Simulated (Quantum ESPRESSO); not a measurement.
**Magnetic state of NaFeO2 from several starts**

Does NaFeO2 prefer parallel or opposed moments?

Program: Quantum ESPRESSO 7.5. Level of theory: LDA with U = 4.5 eV on Fe d (ortho-atomic projectors); plane waves with GBRV 1.5 LDA potentials, no spin-orbit coupling. Results are calculated unless marked as measured.

### 1. The structure

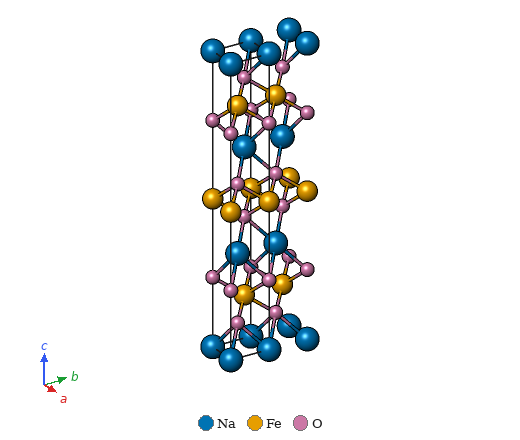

The cell as given, slightly off an axis (sodium blue, iron orange, oxygen pink). 1×2×1 cells are drawn. This picture shows the conventional cell, with its axes. Bonds to atoms that aren't drawn are left out. Some periodic images of atoms are drawn too.

The cell comes from Materials Project 2023-11-01, a database of computed structures, and need not be the stable phase.

### 2. Start 1: ferro +

The signs are those of the starting moments on the seeded atoms, the atoms that are given a moment.

File pw.in:

```
&CONTROL
  calculation = 'scf'
  prefix = 'pwscf'
  outdir = './tmp'
  pseudo_dir = './pseudo'
  disk_io = 'nowf'
/
&SYSTEM
  ibrav = 0
  nat = 4
  ntyp = 3
  ecutwfc = 40
  ecutrho = 280
  nbnd = 29
  occupations = 'smearing'
  smearing = 'fd'
  degauss = 0.00367493
  nspin = 2
  starting_magnetization(1) = 0
  starting_magnetization(2) = 0.25
  starting_magnetization(3) = 0
/
&ELECTRONS
  conv_thr = 8d-09
  electron_maxstep = 150
  mixing_beta = 0.3
/
ATOMIC_SPECIES
Na     22.9898 na_lda_v1.5.uspp.F.UPF
Fe     55.8450 fe_lda_v1.5.uspp.F.UPF
O      15.9990 o_lda_v1.2.uspp.F.UPF
CELL_PARAMETERS angstrom
   1.5090029946    0.8712232851    5.3370547170
  -1.5090029946    0.8712232851    5.3370547170
   0.0000000000   -1.7424465702    5.3370547170
ATOMIC_POSITIONS crystal
Na      0.0000000000    0.0000000000    0.0000000000
Fe      0.5000000000    0.5000000000    0.5000000000
O       0.7651388400    0.7651388400    0.7651388400
O       0.2348611600    0.2348611600    0.2348611600
K_POINTS automatic
8 8 8 0 0 0
HUBBARD {ortho-atomic}
U Fe-3d 4.5000
```

Launch:

```console
> OMP_NUM_THREADS=1 mpirun -n 4 pw.x -nk 4 -in pw.in > pw.out
```

What it wrote:

```text
Program PWSCF v.7.5 starts

     Message from routine setup:
     using ibrav=0 with symmetry is DISCOURAGED, use correct ibrav instead

     K-points division:     npool     =       4
     Subspace diagonalization in iterative solution of the eigenvalue problem:

     G-vector sticks info
     --------------------
     sticks:   dense  smooth     PW     G-vecs:    dense   smooth      PW
     Sum        1305     747    255                22505     9743    1991

     Using Slab Decomposition

     bravais-lattice index     =            0
     lattice parameter (alat)  =      10.6095  a.u.
     unit-cell volume          =     284.0986 (a.u.)^3
     number of atoms/cell      =            4
     number of atomic types    =            3
     number of electrons       =        37.00
     number of Kohn-Sham states=           29
     kinetic-energy cutoff     =      40.0000  Ry
     charge density cutoff     =     280.0000  Ry
     scf convergence threshold =      8.0E-09
     mixing beta               =       0.3000
     number of iterations used =            8  plain     mixing
     Exchange-correlation= SLA  PZ   NOGX NOGC
                           (   1   1   0   0   0   0   0)
     Hubbard projectors: ortho-atomic
     Hubbard parameters of DFT+U (Dudarev formulation) in eV:
     U(Fe-3d) =  4.5000

     Internal variables: lda_plus_u =T, lda_plus_u_kind = 0

     Internal variables: orbital_resolved =F, hub_pot_fix =F, apply_U = F

     celldm(1)=  10.609474  celldm(2)=   0.000000  celldm(3)=   0.000000
     celldm(4)=   0.000000  celldm(5)=   0.000000  celldm(6)=   0.000000

     crystal axes: (cart. coord. in units of alat)
               a(1) = (   0.268779   0.155180   0.950619 )
               a(2) = (  -0.268779   0.155180   0.950619 )
               a(3) = (   0.000000  -0.310359   0.950619 )

     reciprocal axes: (cart. coord. in units 2 pi/alat)
               b(1) = (  1.860265  1.074025  0.350649 )
               b(2) = ( -1.860265  1.074025  0.350649 )
               b(3) = (  0.000000 -2.148049  0.350649 )

     PseudoPot. # 1 for Na read from file:
     na_lda_v1.5.uspp.F.UPF
     Pseudo is Ultrasoft, Zval =  9.0
     Generated by new atomic code, or converted to UPF format
     Using radial grid of  819 points,  5 beta functions with:
                l(1) =   0
                l(2) =   0
                l(3) =   1
                l(4) =   1
                l(5) =   2
     Q(r) pseudized with  8 coefficients,  rinner =    1.250   1.250   1.250
                                                       1.250   1.250

     PseudoPot. # 2 for Fe read from file:
     fe_lda_v1.5.uspp.F.UPF
     Pseudo is Ultrasoft + core correction, Zval = 16.0
     Generated by new atomic code, or converted to UPF format
     Using radial grid of  861 points,  6 beta functions with:
                l(1) =   0
                l(2) =   0
                l(3) =   1
                l(4) =   1
                l(5) =   2
                l(6) =   2
     Q(r) pseudized with  8 coefficients,  rinner =    1.000   1.000   1.000
                                                       1.000   1.000

     PseudoPot. # 3 for O  read from file:
     o_lda_v1.2.uspp.F.UPF
     Pseudo is Ultrasoft + core correction, Zval =  6.0
     Generated by new atomic code, or converted to UPF format
     Using radial grid of  737 points,  5 beta functions with:
                l(1) =   0
                l(2) =   0
                l(3) =   1
                l(4) =   1
                l(5) =   2
     Q(r) pseudized with  8 coefficients,  rinner =    0.900   0.900   0.900
                                                       0.900   0.900

     atomic species   valence    mass     pseudopotential
     Na                9.00    22.98980     Na( 1.00)
     Fe               16.00    55.84500     Fe( 1.00)
     O                 6.00    15.99900     O ( 1.00)

     Starting magnetic structure
     atomic species   magnetization
     Na              0.000
     Fe              0.250
     O               0.000

     12 Sym. Ops., with inversion, found

   Cartesian axes

     site n.     atom                  positions (alat units)
         1        Na     tau(   1) = (   0.0000000   0.0000000   0.0000000  )
         2        Fe     tau(   2) = (   0.0000000   0.0000000   1.4259291  )
         3        O      tau(   3) = (   0.0000000   0.0000000   2.1820675  )
         4        O      tau(   4) = (   0.0000000   0.0000000   0.6697907  )

     number of k points=    65  Fermi-Dirac smearing, width (Ry)=  0.0037
                       cart. coord. in units 2pi/alat
        k(    1) = (   0.0000000   0.0000000   0.0000000), wk =   0.0019531
        k(    2) = (   0.0000000  -0.2685062   0.0438311), wk =   0.0117188
        k(    3) = (   0.0000000  -0.5370123   0.0876621), wk =   0.0117188
        k(    4) = (   0.0000000  -0.8055185   0.1314932), wk =   0.0117188
        k(    5) = (   0.0000000   1.0740247  -0.1753243), wk =   0.0058594
        [... 60 further k-points ...]

     Dense  grid:    22505 G-vectors     FFT dimensions: (  60,  60,  60)

     Smooth grid:     9743 G-vectors     FFT dimensions: (  45,  45,  45)

     Check: negative core charge=   -0.000029
     Generating pointlists ...
     new r_m :   0.1727 (alat units)  1.8318 (a.u.) for type    1
     new r_m :   0.1511 (alat units)  1.6029 (a.u.) for type    2
     new r_m :   0.1511 (alat units)  1.6029 (a.u.) for type    3

     Initial potential from superposition of free atoms

     starting charge      35.9945, renormalised to      37.0000

     STARTING HUBBARD OCCUPATIONS:

     =================== HUBBARD OCCUPATIONS ===================
     ------------------------ ATOM    2 ------------------------
     Tr[ns(  2)] (up, down, total) =   5.00000  0.00000  5.00000
     Atomic magnetic moment for atom   2 =   5.00000
     [... lines left out ...]
     Number of occupied Hubbard levels =    5.0000

     Atomic wfc used for Hubbard projectors are orthogonalized

     Starting wfcs are   26 randomized atomic wfcs +    3 random wfcs

     Self-consistent Calculation

     iteration #  1     ecut=    40.00 Ry     beta= 0.30
     Davidson diagonalization with overlap
     ethr =  1.00E-02,  avg # of iterations =  5.0

     =================== HUBBARD OCCUPATIONS ===================
     ------------------------ ATOM    2 ------------------------
     Tr[ns(  2)] (up, down, total) =   4.96407  0.35102  5.31509
     Atomic magnetic moment for atom   2 =   4.61305
     [... lines left out ...]
     Number of occupied Hubbard levels =    5.3151

     total energy              =    -409.85110009 Ry
     estimated scf accuracy    <       0.92039012 Ry

     total magnetization       =     5.00 Bohr mag/cell
     absolute magnetization    =     5.00 Bohr mag/cell

     iteration #  2     ecut=    40.00 Ry     beta= 0.30
     Davidson diagonalization with overlap
     ethr =  2.49E-03,  avg # of iterations =  1.6

     total energy              =    -409.98282144 Ry
     estimated scf accuracy    <       0.18654937 Ry

     total magnetization       =     5.00 Bohr mag/cell
     absolute magnetization    =     5.00 Bohr mag/cell

     iteration #  3     ecut=    40.00 Ry     beta= 0.30
     Davidson diagonalization with overlap
     ethr =  5.04E-04,  avg # of iterations =  1.8

     total energy              =    -409.99842487 Ry
     estimated scf accuracy    <       0.04228795 Ry

     total magnetization       =     5.00 Bohr mag/cell
     absolute magnetization    =     5.00 Bohr mag/cell

     [... further iterations left out ...]

     iteration #  9     ecut=    40.00 Ry     beta= 0.30
     Davidson diagonalization with overlap
     ethr =  2.37E-08,  avg # of iterations =  2.0

     total energy              =    -410.00533414 Ry
     estimated scf accuracy    <       0.00000087 Ry

     total magnetization       =     5.00 Bohr mag/cell
     absolute magnetization    =     5.00 Bohr mag/cell

     iteration # 10     ecut=    40.00 Ry     beta= 0.30
     Davidson diagonalization with overlap
     ethr =  2.34E-09,  avg # of iterations =  1.7

     total energy              =    -410.00533425 Ry
     estimated scf accuracy    <       0.00000032 Ry

     total magnetization       =     5.00 Bohr mag/cell
     absolute magnetization    =     5.00 Bohr mag/cell

     iteration # 11     ecut=    40.00 Ry     beta= 0.30
     Davidson diagonalization with overlap
     ethr =  8.70E-10,  avg # of iterations =  2.0

     total energy              =    -410.00533432 Ry
     estimated scf accuracy    <       0.00000005 Ry

     total magnetization       =     5.00 Bohr mag/cell
     absolute magnetization    =     5.00 Bohr mag/cell

     iteration # 12     ecut=    40.00 Ry     beta= 0.30
     Davidson diagonalization with overlap
     ethr =  1.24E-10,  avg # of iterations =  2.0

     Magnetic moment per site  (integrated on atomic sphere of radius R)
     atom   1 (R=0.173)  charge=  8.0048  magn=  0.0077
     atom   2 (R=0.151)  charge= 13.1258  magn=  3.9783
     atom   3 (R=0.151)  charge=  5.5986  magn=  0.3198
     atom   4 (R=0.151)  charge=  5.5986  magn=  0.3198

     End of self-consistent calculation

     =================== HUBBARD OCCUPATIONS ===================
     ------------------------ ATOM    2 ------------------------
     Tr[ns(  2)] (up, down, total) =   4.98392  0.74297  5.72689
     Atomic magnetic moment for atom   2 =   4.24095
     [... lines left out ...]
     Number of occupied Hubbard levels =    5.7269

     Number of k-points >= 100: set verbosity='high' to print the bands.

     the Fermi energy is     9.1297 ev

!    total energy              =    -410.00533433 Ry
     estimated scf accuracy    <          1.9E-09 Ry
     smearing contrib. (-TS)   =      -0.00000000 Ry
     internal energy E=F+TS    =    -410.00533433 Ry

     The total energy is F=E-TS. E is the sum of the following terms:
     one-electron contribution =    -242.44474317 Ry
     hartree contribution      =     137.20722706 Ry
     xc contribution           =     -57.28753957 Ry
     ewald contribution        =    -247.58007130 Ry
     Hubbard energy            =       0.09979265 Ry

     total magnetization       =     5.00 Bohr mag/cell
     absolute magnetization    =     5.00 Bohr mag/cell

     convergence has been achieved in  12 iterations

=------------------------------------------------------------------------------=
   JOB DONE.
=------------------------------------------------------------------------------=
```

The job ended after 52 s (4 MPI ranks of Arm Neoverse V2, shared host; peak memory 0.45 GiB).

Spin moment in the atom's sphere by atom:

```tsv
atom	spin moment in the atom's sphere (μB)
Na1	0.01
Fe2	3.98
O3	0.32
O4	0.32
```

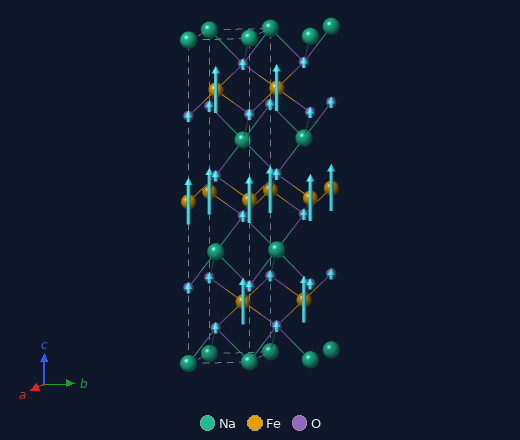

Spin moment in the atom's sphere as arrows, the longest 3.98 μB. Up and down stand for the sign. Arrows give size and sign along the axis of quantisation, drawn up and down the page. Each arrow also spans its atom, so small moments look longer than they are. Bonds to atoms that aren't drawn are left out. 1×2×1 conventional cells are drawn. Some periodic images of atoms are drawn too.

This step gave:

```yaml
smearing_term_ts: 3.25e-8 eV
magnetization: 5 μB
absolute_magnetization: 5.001 μB
final_state: ferromagnetic
```

[end of part 1 of 2]

[Logs and program files are shortened in this print: banners, set-up blocks, solver, clock and traceback lines can be left out without a mark of their own.]

[Logs are printed without paths, hosts, clocks, repeated set-up lines and the standing remarks that a program may print on its own settings, such as how far it seeks lower states.]

[Hosts, paths, dates, database ids (printed as entryN), source tags and the programs' standing remarks are cut or masked in the printed files.]

[Where a cell is said to come from a database of computed structures, the database is the Materials Project.]
